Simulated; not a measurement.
# Vibrational spectrum of crystalline BaAlSiH

BaAlSiH (space group P3m1, No. 156); a = 4.269 Å and c = 5.007 Å. Frequencies computed with LDA by density-functional perturbation theory on 3 × 3 × 2 wavevectors (a plane-wave cutoff of 420 eV and 6 × 6 × 6 k-points), at the computed lattice constants. Acoustic and optical branches have colours of their own. The density of states is smoothed a little.

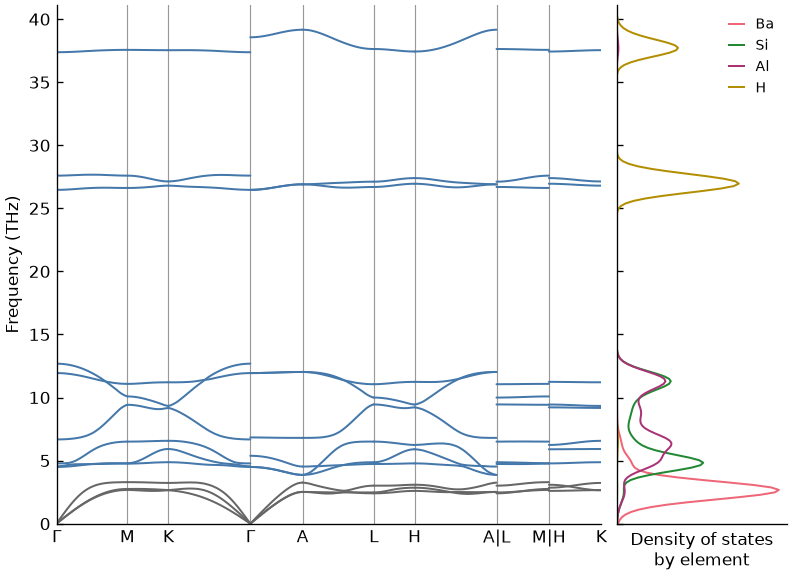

## Questions

1. Which of the acoustic branches coincide along a line from Γ?
2. How many atoms does the primitive cell hold, judging by the number of branches?
3. What is the widest gap in the spectrum on these lines?
4. What is the highest frequency on the path, in THz and in meV?

## Answers

1. Along Γ–A, for example, the two lowest branches coincide: they are the transverse acoustic pair, which reaches 2.52 THz at A.
2. Four: there are 12 branches, three for each atom.
3. It runs from 12.68 to 26.47 THz, with nine branches below it.
4. 39.16 THz, which is 162.0 meV.

The LO–TO splitting is included. It puts the highest mode at Γ, approached from A, at 38.56 THz; without it all modes there would lie at 37.38 THz or below. The splitting depends on the direction from which Γ is reached, so some branches jump there.

The run says nothing on whether this crystal structure is the stable one.

Cost of the run (DFPT phonons, LDA, BaAlSiH, 4 atoms, k-mesh 6×6×6, cutoff 420 eV, q-mesh 3×3×2): 4.5 min of wall time on 2 threads of Intel Xeon Platinum 8124M at 3.00GHz (Skylake/Cascade Lake), shared host.
